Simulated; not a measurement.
# GaLi+ (quartet): PBE, r2SCAN, PBE0, B3LYP, wB97X-V, wB97M-V, B2PLYP, RPA-PBE over vertical gaps between states, cc-pVQZ, part 2 of 2

Gaussian basis; cc-pVQZ, all electrons in the functionals, frozen cores in the correlation of double hybrids and RPA.

## 10. wB97X-V, charge 1, quartet

File in.yaml:

```yaml
crystal:
  periodic: [false, false, false]
  atoms:
    - {symbol: Ga, position_ang: [0.000000, 0.000000, 0.000000]}
    - {symbol: Li, position_ang: [0.000000, 0.000000, 3.071200]}
basis:
  gaussian: {orbitals: cc-pVQZ}
total_charge: 1
magnetization: {spin_polarized: true, initial_magnetization: 3}
hamiltonian: {xc: {name: wB97X-V}}
```

The run is started by

```bash
> dft run in.yaml --threads 1 --pin off --events-out ev --progress --plain --max-ram 2393MiB
```

Log, cut to the lines that bear on the results:

```text
Functional definition: wB97X-V
  name "wB97X-V"
  cite "Mardirossian & Head-Gordon, Phys. Chem. Chem. Phys. 16, 9904 (2014) doi:10.1039/C3CP54374A"
  cite "Becke, J. Chem. Phys. 107, 8554 (1997) doi:10.1063/1.475007"
  cite "Vydrov & Van Voorhis, J. Chem. Phys. 133, 244103 (2010) doi:10.1063/1.3521275"
[...]
      + integral(e_c_pw_opposite_spin*poly(b97_u_opposite, cos0, cos1)) + vv10(b, c)
636 factors; their error is unknown
183 factors; integrals over basis functions are off by at most 1.2e-4 eV
[...]
mean field -52566.93502711 eV, -1931.7992310981 hartree, gradient 3.0e-5 eV, S^2 3.751346; 2 other end points of the search recorded, 0 dependent functions left out
reference -52566.93503022 eV, -1931.7992312124 hartree; 18, 15 occupied and 105, 108 virtual orbitals, 636 factors
Total energy: -52566.93503022 eV, -1931.7992312124 hartree
```

Wall time 19 s (1 thread of AMD EPYC 7B13, shared host); peak memory 0.33 GiB.

From the report: ⟨S²⟩ of the determinant 3.751 (pure quartet: 3.75).

## 11. wB97X-V, charge 1, doublet

Edit in.yaml of step 10 so:

```diff
@@ -8,3 +8,3 @@
 total_charge: 1
-magnetization: {spin_polarized: true, initial_magnetization: 3}
+magnetization: {spin_polarized: true, initial_magnetization: 1}
 hamiltonian: {xc: {name: wB97X-V}}
```

Launched as before.

Log, cut to the lines that bear on the results:

```text
Functional definition: wB97X-V
  name "wB97X-V"
  cite "Mardirossian & Head-Gordon, Phys. Chem. Chem. Phys. 16, 9904 (2014) doi:10.1039/C3CP54374A"
  cite "Becke, J. Chem. Phys. 107, 8554 (1997) doi:10.1063/1.475007"
  cite "Vydrov & Van Voorhis, J. Chem. Phys. 133, 244103 (2010) doi:10.1063/1.3521275"
[...]
      + integral(e_c_pw_opposite_spin*poly(b97_u_opposite, cos0, cos1)) + vv10(b, c)
636 factors; their error is unknown
183 factors; integrals over basis functions are off by at most 1.2e-4 eV
[...]
mean field -52572.00056494 eV, -1931.9853861796 hartree, gradient 3.5e-5 eV, S^2 0.755562; 1 other end points of the search recorded, 0 dependent functions left out
reference -52572.00056714 eV, -1931.9853862606 hartree; 17, 16 occupied and 106, 107 virtual orbitals, 636 factors
Total energy: -52572.00056714 eV, -1931.9853862606 hartree
```

Run time: 12 s. Hardware: 1 thread of AMD EPYC 7B13, shared host; peak memory 0.33 GiB.

From the report: ⟨S²⟩ of the determinant 0.756 (pure doublet: 0.75).

From charge 1, quartet: -116.8 kcal/mol.

## 12. wB97M-V, charge 1, quartet

Edit in.yaml of step 11 so:

```diff
@@ -8,3 +8,4 @@
 total_charge: 1
-magnetization: {spin_polarized: true, initial_magnetization: 1}
-hamiltonian: {xc: {name: wB97X-V}}
+magnetization: {spin_polarized: true, initial_magnetization: 3}
+hamiltonian: {xc: {name: wB97M-V}}
+output: {orbitals: {seedname: orbitals}}
```

Same command.

Log, cut to the lines that bear on the results:

```text
Functional definition: wB97M-V
  name "wB97M-V"
  cite "Mardirossian & Head-Gordon, J. Chem. Phys. 144, 214110 (2016) doi:10.1063/1.4952647"
  cite "Becke, J. Chem. Phys. 107, 8554 (1997) doi:10.1063/1.475007"
  cite "Vydrov & Van Voorhis, J. Chem. Phys. 133, 244103 (2010) doi:10.1063/1.3521275"
  # Of w^i u^j: cxij and so on, Table III.
[...]
  gx(w, u) = 1 - cx + cx01*u + cx10*w
  gss(w, u) = css00 + css04*u^4 + css10*w + css20*w^2 + css43*w^4*u^3
  gos(w, u) = cos00 + cos10*w + (cos20 + cos21*u)*w^2 + (cos60 + cos61*u)*w^6
[...]
      + integral(e_c_pw_mod_opposite_spin*gos(b97_w_opposite, b97_u_opposite)) + vv10(b, c)
623 factors; their error is unknown
183 factors; integrals over basis functions are off by at most 1.2e-4 eV
[...]
mean field -52568.98696288 eV, -1931.8746383465 hartree, gradient 3.1e-6 eV, S^2 3.751081; 2 other end points of the search recorded, 0 dependent functions left out
reference -52568.98700953 eV, -1931.8746400611 hartree; 18, 15 occupied and 105, 108 virtual orbitals, 623 factors
Total energy: -52568.98700953 eV, -1931.8746400611 hartree
```

Wall time 21 s (1 thread of AMD EPYC 7B13, shared host); peak memory 0.36 GiB.

From the report: ⟨S²⟩ of the determinant 3.751 (pure quartet: 3.75).

## 13. wB97M-V, charge 1, doublet

Edit in.yaml of step 12 so:

```diff
@@ -8,3 +8,3 @@
 total_charge: 1
-magnetization: {spin_polarized: true, initial_magnetization: 3}
+magnetization: {spin_polarized: true, initial_magnetization: 1}
 hamiltonian: {xc: {name: wB97M-V}}
```

Same command.

Log, cut to the lines that bear on the results:

```text
Functional definition: wB97M-V
  name "wB97M-V"
  cite "Mardirossian & Head-Gordon, J. Chem. Phys. 144, 214110 (2016) doi:10.1063/1.4952647"
  cite "Becke, J. Chem. Phys. 107, 8554 (1997) doi:10.1063/1.475007"
  cite "Vydrov & Van Voorhis, J. Chem. Phys. 133, 244103 (2010) doi:10.1063/1.3521275"
  # Of w^i u^j: cxij and so on, Table III.
[...]
  gx(w, u) = 1 - cx + cx01*u + cx10*w
  gss(w, u) = css00 + css04*u^4 + css10*w + css20*w^2 + css43*w^4*u^3
  gos(w, u) = cos00 + cos10*w + (cos20 + cos21*u)*w^2 + (cos60 + cos61*u)*w^6
[...]
      + integral(e_c_pw_mod_opposite_spin*gos(b97_w_opposite, b97_u_opposite)) + vv10(b, c)
623 factors; their error is unknown
183 factors; integrals over basis functions are off by at most 1.2e-4 eV
[...]
mean field -52574.09887575 eV, -1932.0624976798 hartree, gradient 4.6e-5 eV, S^2 0.753018; 1 other end points of the search recorded, 0 dependent functions left out
reference -52574.09892845 eV, -1932.0624996163 hartree; 17, 16 occupied and 106, 107 virtual orbitals, 623 factors
Total energy: -52574.09892845 eV, -1932.0624996163 hartree
```

Run time: 13 s. Hardware: 1 thread of AMD EPYC 7B13, shared host; peak memory 0.35 GiB.

From the report: ⟨S²⟩ of the determinant 0.753 (pure doublet: 0.75).

From charge 1, quartet: -117.9 kcal/mol.

## 14. B2PLYP, charge 1, quartet

File in.yaml:

```yaml
crystal:
  periodic: [false, false, false]
  atoms:
    - {symbol: Ga, position_ang: [0.000000, 0.000000, 0.000000]}
    - {symbol: Li, position_ang: [0.000000, 0.000000, 3.071200]}
basis:
  gaussian: {orbitals: cc-pVQZ}
total_charge: 1
magnetization: {spin_polarized: true, initial_magnetization: 3}
hamiltonian: {xc: {name: B2PLYP}}
correlation: {electrons: outside_noble_gas}
```

The command is unchanged.

Log, cut to the lines that bear on the results:

```text
Functional definition: B2PLYP
  name "B2PLYP"
  cite "Grimme, J. Chem. Phys. 124, 034108 (2006) doi:10.1063/1.2148954"
  cite "Becke, Phys. Rev. A 38, 3098 (1988) doi:10.1103/PhysRevA.38.3098"
  cite "Lee, Yang & Parr, Phys. Rev. B 37, 785 (1988) doi:10.1103/PhysRevB.37.785"
[...]
755 factors; integrals over basis functions are off by at most 1.1e-3 eV
[...]
mean field -52560.55208213 eV, -1931.5646621964 hartree, gradient 9.4e-7 eV, S^2 3.751110; 3 other end points of the search recorded, 0 dependent functions left out
15 core orbitals not correlated: weight in the atoms' cores, before any rotation towards them, 1.000 or more for the frozen orbitals, at most 0.000 for the correlated occupied ones
reference -52560.55222586 eV, -1931.5646674786 hartree; 3, 0 occupied and 105, 108 virtual orbitals, 755 factors
second order -0.30217074 eV of doubles, -0.00000000 eV of singles
Total energy: -52560.63381196 eV, -1931.5676657125 hartree
```

Wall time 8.5 s (1 thread of AMD EPYC 7B13, shared host); peak memory 0.25 GiB.

From the report: ⟨S²⟩ of the determinant 3.751 (pure quartet: 3.75).

## 15. B2PLYP, charge 1, doublet

Edit in.yaml of step 14 so:

```diff
@@ -8,3 +8,3 @@
 total_charge: 1
-magnetization: {spin_polarized: true, initial_magnetization: 3}
+magnetization: {spin_polarized: true, initial_magnetization: 1}
 hamiltonian: {xc: {name: B2PLYP}}
```

Launched as before.

Log, cut to the lines that bear on the results:

```text
Functional definition: B2PLYP
  name "B2PLYP"
  cite "Grimme, J. Chem. Phys. 124, 034108 (2006) doi:10.1063/1.2148954"
  cite "Becke, Phys. Rev. A 38, 3098 (1988) doi:10.1103/PhysRevA.38.3098"
  cite "Lee, Yang & Parr, Phys. Rev. B 37, 785 (1988) doi:10.1103/PhysRevB.37.785"
[...]
755 factors; integrals over basis functions are off by at most 1.1e-3 eV
[...]
mean field -52565.26489308 eV, -1931.7378548046 hartree, gradient 1.6e-6 eV, S^2 0.757675; 2 other end points of the search recorded, 0 dependent functions left out
15 core orbitals not correlated: weight in the atoms' cores, before any rotation towards them, 1.000 or more for the frozen orbitals, at most 0.000 for the correlated occupied ones
reference -52565.26503184 eV, -1931.7378599038 hartree; 2, 1 occupied and 106, 107 virtual orbitals, 755 factors
second order -1.22900414 eV of doubles, -0.00000000 eV of singles
Total energy: -52565.59686296 eV, -1931.7500544724 hartree
```

It took 6.5 s on 1 thread of AMD EPYC 7B13, shared host; peak memory 0.26 GiB.

From the report: ⟨S²⟩ of the determinant 0.758 (pure doublet: 0.75).

From charge 1, quartet: -114.5 kcal/mol.

## 16. RPA-PBE, charge 1, quartet

File in.yaml:

```yaml
crystal:
  periodic: [false, false, false]
  atoms:
    - {symbol: Ga, position_ang: [0.000000, 0.000000, 0.000000]}
    - {symbol: Li, position_ang: [0.000000, 0.000000, 3.071200]}
basis:
  gaussian: {orbitals: cc-pVQZ}
total_charge: 1
magnetization: {spin_polarized: true, initial_magnetization: 3}
hamiltonian: {xc: {name: PBE}}
correlation: {method: rpa, electrons: outside_noble_gas}
```

Same command.

Log, cut to the lines that bear on the results:

```text
Functional definition: PBE
  name "PBE"
  cite "Perdew, Burke & Ernzerhof, Phys. Rev. Lett. 77, 3865 (1996) doi:10.1103/PhysRevLett.77.3865"
  parent pbe
[...]
755 factors; integrals over basis functions are off by at most 1.1e-3 eV
[...]
mean field -52563.37069610 eV, -1931.6682443493 hartree, gradient 9.3e-6 eV, S^2 3.751317; 5 other end points of the search recorded, 0 dependent functions left out
15 core orbitals not correlated: weight in the atoms' cores, before any rotation towards them, 0.999 or more for the frozen orbitals, at most 0.000 for the correlated occupied ones
reference -52528.81504759 eV, -1930.3983476891 hartree; 3, 0 occupied and 105, 108 virtual orbitals, 755 factors
Total energy: -52530.68832251 eV, -1930.4671892727 hartree
```

Run time: 11 s. Hardware: 1 thread of AMD EPYC 7B13, shared host; peak memory 0.26 GiB.

From the report: ⟨S²⟩ of the determinant 3.751 (pure quartet: 3.75).

## 17. RPA-PBE, charge 1, doublet

Edit in.yaml of step 16 so:

```diff
@@ -8,3 +8,3 @@
 total_charge: 1
-magnetization: {spin_polarized: true, initial_magnetization: 3}
+magnetization: {spin_polarized: true, initial_magnetization: 1}
 hamiltonian: {xc: {name: PBE}}
```

Same command.

Log, cut to the lines that bear on the results:

```text
Functional definition: PBE
  name "PBE"
  cite "Perdew, Burke & Ernzerhof, Phys. Rev. Lett. 77, 3865 (1996) doi:10.1103/PhysRevLett.77.3865"
  parent pbe
[...]
755 factors; integrals over basis functions are off by at most 1.1e-3 eV
[...]
mean field -52568.56568824 eV, -1931.8591567890 hartree, gradient 2.0e-6 eV, S^2 0.752680; 3 other end points of the search recorded, 0 dependent functions left out
15 core orbitals not correlated: weight in the atoms' cores, before any rotation towards them, 0.999 or more for the frozen orbitals, at most 0.000 for the correlated occupied ones
reference -52532.21725087 eV, -1930.5233763535 hartree; 2, 1 occupied and 106, 107 virtual orbitals, 755 factors
Total energy: -52534.95180572 eV, -1930.6238693911 hartree
```

Wall time 8 s (1 thread of AMD EPYC 7B13, shared host); peak memory 0.25 GiB.

From the report: ⟨S²⟩ of the determinant 0.753 (pure doublet: 0.75).

From charge 1, quartet: -98.3 kcal/mol.

## 18. Against the wave-function levels

No level is safe as a reference over these points; UCCSD(T) serves as a yardstick only. It and the other wave-function rows come from earlier runs at the same points. Energies in kcal/mol, counted from charge 1, quartet; blanks weren't run or aren't comparable.

```tsv
level	quartet to doublet
UCCSD(T)	-101.8
PBE	-119.8
r2SCAN	-108.8
PBE0	-112.4
B3LYP	-122.6
wB97X-V	-116.8
wB97M-V	-117.9
B2PLYP	-114.5
RPA-PBE	-98.3
ROHF	-78.3
UHF	-79.9
RMP2	-97.4
UMP2	-96.3
RCCSD	-102.0
RCCSD(T)	-102.6
```

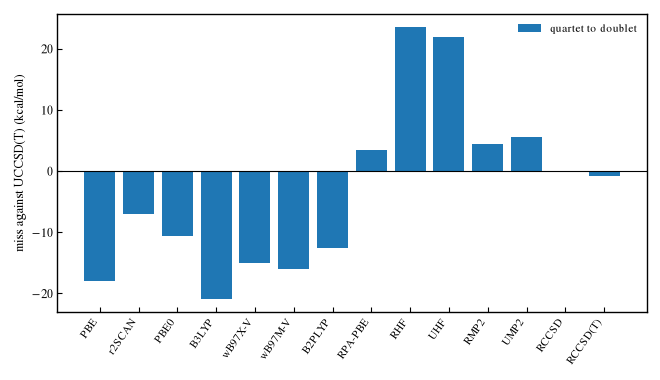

Misses of the gaps against UCCSD(T).

Largest miss and mean time a point (UCCSD(T) took 14 s a point; shared hosts):

```tsv
level	largest miss (kcal/mol)	where	time a point
PBE	-18.0	quartet to doublet	6.8 s
r2SCAN	-7.0	quartet to doublet	12 s
PBE0	-10.6	quartet to doublet	3.5 s
B3LYP	-20.8	quartet to doublet	4.7 s
wB97X-V	-15.0	quartet to doublet	16 s
wB97M-V	-16.1	quartet to doublet	17 s
B2PLYP	-12.7	quartet to doublet	7.5 s
RPA-PBE	+3.5	quartet to doublet	9.3 s
ROHF	+23.5	quartet to doublet	
UHF	+21.9	quartet to doublet	
RMP2	+4.4	quartet to doublet	
UMP2	+5.5	quartet to doublet	
RCCSD	-0.2	quartet to doublet	
RCCSD(T)	-0.8	quartet to doublet	15 s
```

## 19. Outcome

What follows sums up all 2 parts.

| quantity | value |
| --- | --- |
| quartet to doublet, UCCSD(T) | -101.8 kcal/mol |
| largest miss, PBE | -18.0 kcal/mol (quartet to doublet) |
| largest miss, r2SCAN | -7.0 kcal/mol (quartet to doublet) |
| largest miss, PBE0 | -10.6 kcal/mol (quartet to doublet) |
| largest miss, B3LYP | -20.8 kcal/mol (quartet to doublet) |
| largest miss, wB97X-V | -15.0 kcal/mol (quartet to doublet) |
| largest miss, wB97M-V | -16.1 kcal/mol (quartet to doublet) |
| largest miss, B2PLYP | -12.7 kcal/mol (quartet to doublet) |
| largest miss, RPA-PBE | +3.5 kcal/mol (quartet to doublet) |
| largest miss, RCCSD(T) | -0.8 kcal/mol (quartet to doublet) |

Of the functionals, RPA-PBE keep the smallest largest miss at the points compared (at most 3.5 kcal/mol) and B3LYP strays most (20.8 kcal/mol, at quartet to doublet). Functionals and the yardstick converge differently with the basis, so part of each miss in cc-pVQZ is the basis. The yardstick itself may be off where one determinant is a poor start.
